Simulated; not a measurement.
## Molecular dynamics of CH3AlINO (part 1 of 2)

- system: CH3AlINO
- method: RKS PBE/def2-SVP

The geometry comes from this level: PBE0-D4/def2-TZVP. Figures and captions count atoms from 1; the log counts them from 0 in places.

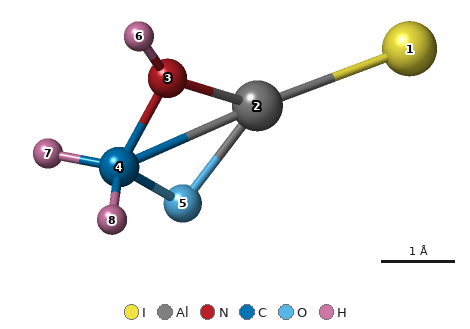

The structure as given in the input (ball-and-stick view, seen at a tilt; atoms are numbered from 1 in the order of the input). Sticks mark near contacts.

## Key numbers

```tsv
quantity	value
outcome	finished
mean temperature over the second half	296 K
trajectory	20 steps, 40 fs
ensemble	nvt_nose_hoover
temperature in the input	500 K
time step	2 fs
potential energy (last step)	−19308.0761 eV
SCF solution under orbital rotations (last step)	stable
largest force (length of the vector) (last step)	3.644 eV/Å
dipole moment (last step)	2.38 D
hardware	4 threads of AMD EPYC, 23 GiB of memory available, shared host
wall time	18 s (CPU time 64 s)
peak memory	0.17 GiB
```

## Remarks

So short a trajectory is not equilibrated. The temperature stays far from the 500 K of the thermostat over the second half: the run isn't equilibrated.

## The input
```yaml
crystal:
  periodic: [false, false, false]
  atoms:
    - {symbol: I, position_ang: [-2.908822, 2.234329, -0.055608]}
    - {symbol: Al, position_ang: [-0.977963, 0.751304, -0.120327]}
    - {symbol: N, position_ang: [0.156482, -0.111061, 0.895737]}
    - {symbol: C, position_ang: [0.778925, -0.599421, -0.339026]}
    - {symbol: O, position_ang: [-0.022581, 0.007001, -1.350391]}
    - {symbol: H, position_ang: [0.515356, -0.376638, 1.792775]}
    - {symbol: H, position_ang: [0.729738, -1.692174, -0.433372]}
    - {symbol: H, position_ang: [1.820965, -0.270439, -0.445588]}
basis:
  gaussian: {orbitals: def2-SVP}
hamiltonian: {xc: {name: PBE}}
md: {timestep: 2 fs, n_steps: 20, ensemble: nvt_nose_hoover, temperature: 500, initial_velocities: maxwell_boltzmann, seed: 352}
```

Command:
```bash
dft run in.yaml --threads 4 --pin off --events-out ev --progress --plain --max-ram 10444MiB
```

## What the program printed
```
Functional definition: PBE
  name "PBE"
  cite "Perdew, Burke & Ernzerhof, Phys. Rev. Lett. 77, 3865 (1996) doi:10.1103/PhysRevLett.77.3865"
  parent pbe
  parameter kappa = 0.804
  parameter beta = 0.06672455060314922
  exchange = pbe_x(kappa = kappa, mu = beta*pi^2/3)
  correlation = pbe_c(beta = beta)
1156 factors; their error is unknown
mean field evaluation 1: about -19296.5428 eV, gradient 7.4e1 eV
mean field evaluation 2: about -19190.1288 eV, gradient 1.9e2 eV
mean field evaluation 4: about -19307.3829 eV, gradient 2.1e1 eV
mean field evaluation 8: about -19308.3360 eV, gradient 1.3e-1 eV
mean field evaluation 16: about -19308.2873 eV, gradient 2.2e-3 eV
mean field -19308.28734412 eV, -709.5664722691 hartree, gradient 5.6e-5 eV, S^2 0.000000; 0 other end points of the search recorded, 0 dependent functions left out
the calculation of the forces begins
reference -19308.28737963 eV, -709.5664735743 hartree; 31, 31 occupied and 70, 70 virtual orbitals, 1156 factors
md step     0: t =     0.00 fs  T =   500.0 K  F+E_penalty+E_count = -19308.28734412 eV  E_kin = 0.387780 eV  conserved = -19307.89956412 eV  (28 SCF iters)
these checks for a lower state are left out or cut short: starts, cluster_reference, orbital_swaps, neighbouring_geometries, increment
1156 factors; their error is unknown
mean field -19308.25187357 eV, -709.5651687505 hartree, gradient 2.5e-5 eV, S^2 0.000000; 0 other end points of the search recorded, 0 dependent functions left out
[... from here on the field's lines of each further geometry are left out, up to the last ...]
md step     1: t =     2.00 fs  T =   466.3 K  F+E_penalty+E_count = -19308.25187357 eV  E_kin = 0.361625 eV  conserved = -19307.89025054 eV  (29 SCF iters)
md step     2: t =     4.00 fs  T =   376.9 K  F+E_penalty+E_count = -19308.18524215 eV  E_kin = 0.292304 eV  conserved = -19307.89296325 eV  (31 SCF iters)
md step     3: t =     6.00 fs  T =   253.9 K  F+E_penalty+E_count = -19308.08027883 eV  E_kin = 0.196948 eV  conserved = -19307.88341968 eV  (31 SCF iters)
md step     4: t =     8.00 fs  T =   202.2 K  F+E_penalty+E_count = -19308.04640860 eV  E_kin = 0.156782 eV  conserved = -19307.88982941 eV  (30 SCF iters)
md step     5: t =    10.00 fs  T =   200.3 K  F+E_penalty+E_count = -19308.03923420 eV  E_kin = 0.155359 eV  conserved = -19307.88425253 eV  (30 SCF iters)
md step     6: t =    12.00 fs  T =   232.7 K  F+E_penalty+E_count = -19308.07234578 eV  E_kin = 0.180435 eV  conserved = -19307.89255841 eV  (31 SCF iters)
md step     7: t =    14.00 fs  T =   236.5 K  F+E_penalty+E_count = -19308.06890874 eV  E_kin = 0.183395 eV  conserved = -19307.88653236 eV  (31 SCF iters)
md step     8: t =    16.00 fs  T =   263.1 K  F+E_penalty+E_count = -19308.09607122 eV  E_kin = 0.204037 eV  conserved = -19307.89352987 eV  (31 SCF iters)
md step     9: t =    18.00 fs  T =   251.9 K  F+E_penalty+E_count = -19308.07503125 eV  E_kin = 0.195401 eV  conserved = -19307.88169630 eV  (31 SCF iters)
md step    10: t =    20.00 fs  T =   298.4 K  F+E_penalty+E_count = -19308.12143711 eV  E_kin = 0.231453 eV  conserved = -19307.89274539 eV  (30 SCF iters)
md step    11: t =    22.00 fs  T =   327.9 K  F+E_penalty+E_count = -19308.13863053 eV  E_kin = 0.254332 eV  conserved = -19307.88793258 eV  (31 SCF iters)
md step    12: t =    24.00 fs  T =   362.8 K  F+E_penalty+E_count = -19308.16904993 eV  E_kin = 0.281359 eV  conserved = -19307.89236543 eV  (30 SCF iters)
md step    13: t =    26.00 fs  T =   350.6 K  F+E_penalty+E_count = -19308.15792308 eV  E_kin = 0.271923 eV  conserved = -19307.89181715 eV  (31 SCF iters)
md step    14: t =    28.00 fs  T =   290.7 K  F+E_penalty+E_count = -19308.10878035 eV  E_kin = 0.225482 eV  conserved = -19307.89020768 eV  (31 SCF iters)
md step    15: t =    30.00 fs  T =   241.0 K  F+E_penalty+E_count = -19308.06535536 eV  E_kin = 0.186892 eV  conserved = -19307.88635088 eV  (30 SCF iters)
md step    16: t =    32.00 fs  T =   241.2 K  F+E_penalty+E_count = -19308.06678788 eV  E_kin = 0.187074 eV  conserved = -19307.88857104 eV  (31 SCF iters)
md step    17: t =    34.00 fs  T =   273.5 K  F+E_penalty+E_count = -19308.09306950 eV  E_kin = 0.212100 eV  conserved = -19307.89095091 eV  (30 SCF iters)
md step    18: t =    36.00 fs  T =   303.1 K  F+E_penalty+E_count = -19308.11412288 eV  E_kin = 0.235063 eV  conserved = -19307.89039003 eV  (30 SCF iters)
md step    19: t =    38.00 fs  T =   303.1 K  F+E_penalty+E_count = -19308.11446547 eV  E_kin = 0.235087 eV  conserved = -19307.89221028 eV  (30 SCF iters)
the calculation of the forces begins
reference -19308.07606235 eV, -709.5587078075 hartree; 31, 31 occupied and 70, 70 virtual orbitals, 1156 factors
1156 factors; their error is unknown
mean field evaluation 192: about -19308.1269 eV, gradient 2.5e-1 eV
mean field -19308.07602673 eV, -709.5587064983 hartree, gradient 2.8e-5 eV, S^2 0.000000; 1 other end points of the search recorded, 0 dependent functions left out
the calculation of the forces begins
reference -19308.07606235 eV, -709.5587078075 hartree; 31, 31 occupied and 70, 70 virtual orbitals, 1156 factors
md step    20: t =    40.00 fs  T =   266.1 K  F+E_penalty+E_count = -19308.07602673 eV  E_kin = 0.206400 eV  conserved = -19307.88394867 eV  (30 SCF iters)
```

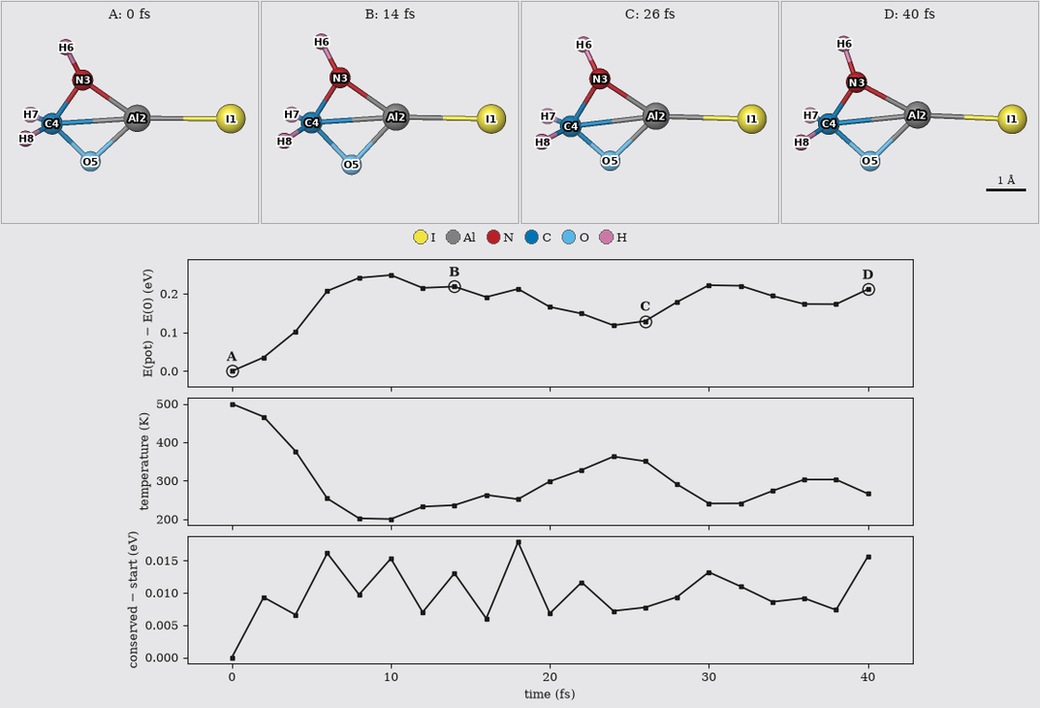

Frames of the molecular dynamics (ball-and-stick, seen at a tilt) above the curves, on which the letters mark them. The trajectory kept here has 21 frames over 40 fs. The temperature starts at 500 K, ranges from 200 to 500 K and averages 296 K over the second half. The potential energy ends 0.211 eV above its first value. The conserved quantity stays within 0.018 eV. After an unweighted best fit of the last frame on the first, the root-mean-square displacement is 0.12 Å.

```
Total energy: -19308.07606235 eV, -709.5587078075 hartree
Atom 0 at    -2.934305     2.250986    -0.067664 Å, force     0.109646    -0.070172     0.136389 eV/Å
Atom 1 at    -0.972697     0.757006    -0.025054 Å, force     0.850916    -0.584212    -0.795950 eV/Å
Atom 2 at     0.316262    -0.174325     0.843582 Å, force    -0.835127     0.203061     3.540724 eV/Å
Atom 3 at     0.837810    -0.673900    -0.359574 Å, force    -1.182656    -0.983537    -2.043308 eV/Å
Atom 4 at    -0.005293     0.010823    -1.339601 Å, force     0.040900     0.094161    -0.039172 eV/Å
Atom 5 at     0.387050    -0.680333     1.762665 Å, force     0.237959     0.464816    -1.076511 eV/Å
Atom 6 at     0.659050    -1.814574    -0.505261 Å, force     0.569117     1.048674     0.196904 eV/Å
Atom 7 at     1.890937    -0.388122    -0.577650 Å, force     0.209245    -0.172791     0.080925 eV/Å
Dipole moment:    -0.055539    -0.093468     0.482994 e Å
```

## Trajectory as extended XYZ (Å, eV, eV/Å), 21 frames, from step=0 to step=20
```
8
Properties=species:S:1:pos:R:3:forces:R:3 step=0 time_fs=0.0 energy=-19308.28734 temperature=500.0
I    -2.9088    2.2343   -0.0556   -0.2103   0.1615   0.0130
Al   -0.9780    0.7513   -0.1203   -0.7902   0.6085   0.1896
N     0.1565   -0.1111    0.8957    0.1463  -0.1121   0.0942
C     0.7789   -0.5994   -0.3390   -0.4184   0.3222   0.0616
O    -0.0226    0.0070   -1.3504    0.3372  -0.2677  -0.9392
H     0.5154   -0.3766    1.7928    0.2571  -0.1908   0.6767
H     0.7297   -1.6922   -0.4334    0.0403  -0.6500  -0.0447
H     1.8210   -0.2704   -0.4456    0.6380   0.1284  -0.0513
8
Properties=species:S:1:pos:R:3:forces:R:3 step=1 time_fs=2.0 energy=-19308.25187 temperature=466.3
I    -2.9105    2.2354   -0.0564   -0.1254   0.0968   0.0301
Al   -0.9711    0.7473   -0.1159   -0.7576   0.5875   0.2103
N     0.1764   -0.1231    0.9023   -0.7923   0.7409  -0.2918
C     0.7694   -0.5935   -0.3230    0.9875   0.6143  -0.6634
O    -0.0314    0.0124   -1.3734    0.6320  -0.4409   0.1040
H     0.4832   -0.3963    1.8067    0.4876  -0.4032   0.9642
H     0.7301   -1.6724   -0.3984   -0.0667  -1.1944  -0.2710
H     1.8544   -0.2870   -0.4324   -0.3650  -0.0011  -0.0824
8
Properties=species:S:1:pos:R:3:forces:R:3 step=2 time_fs=4.0 energy=-19308.18524 temperature=376.9
I    -2.9121    2.2365   -0.0571   -0.0556   0.0428   0.0466
Al   -0.9654    0.7441   -0.1111   -0.7309   0.5676   0.1537
N     0.1940   -0.1332    0.9080   -0.9474   0.8756   1.4250
C     0.7631   -0.5856   -0.3092    1.7945  -0.8638  -1.4095
O    -0.0388    0.0168   -1.3962    0.8099  -0.5163   1.0440
H     0.4697   -0.4313    1.8575    0.0422   0.0370  -0.7721
H     0.7279   -1.6983   -0.3739   -0.0695  -0.1473  -0.3488
H     1.8738   -0.3036   -0.4225   -0.8432   0.0044  -0.1390
8
Properties=species:S:1:pos:R:3:forces:R:3 step=3 time_fs=6.0 energy=-19308.08028 temperature=253.9
I    -2.9138    2.2376   -0.0579    0.0023  -0.0016   0.0607
Al   -0.9607    0.7418   -0.1061   -0.6197   0.4770   0.0800
N     0.2091   -0.1408    0.9176   -1.2751   1.1299   1.7088
C     0.7626   -0.5805   -0.2998    1.5770  -2.2229  -1.8168
O    -0.0442    0.0199   -1.4165    0.8689  -0.5056   1.7910
H     0.4578   -0.4650    1.8787   -0.0178   0.1613  -1.2295
H     0.7230   -1.7298   -0.3627   -0.0487   0.7897  -0.3596
H     1.8610   -0.3201   -0.4178   -0.4869   0.1723  -0.2346
8
Properties=species:S:1:pos:R:3:forces:R:3 step=4 time_fs=8.0 energy=-19308.04641 temperature=202.2
I    -2.9155    2.2387   -0.0586    0.0517  -0.0376   0.0708
Al   -0.9569    0.7401   -0.1011   -0.4263   0.3227   0.0180
N     0.2207   -0.1453    0.9320   -1.6995   1.6927  -0.0785
C     0.7671   -0.5825   -0.2963    0.4773  -2.4533  -1.7585
O    -0.0474    0.0218   -1.4324    0.8362  -0.4524   2.3068
H     0.4452   -0.4925    1.8529    0.3049  -0.2987   0.1213
H     0.7162   -1.7312   -0.3652   -0.0318   0.8025  -0.3385
H     1.8295   -0.3299   -0.4221    0.4875   0.4241  -0.3413
```
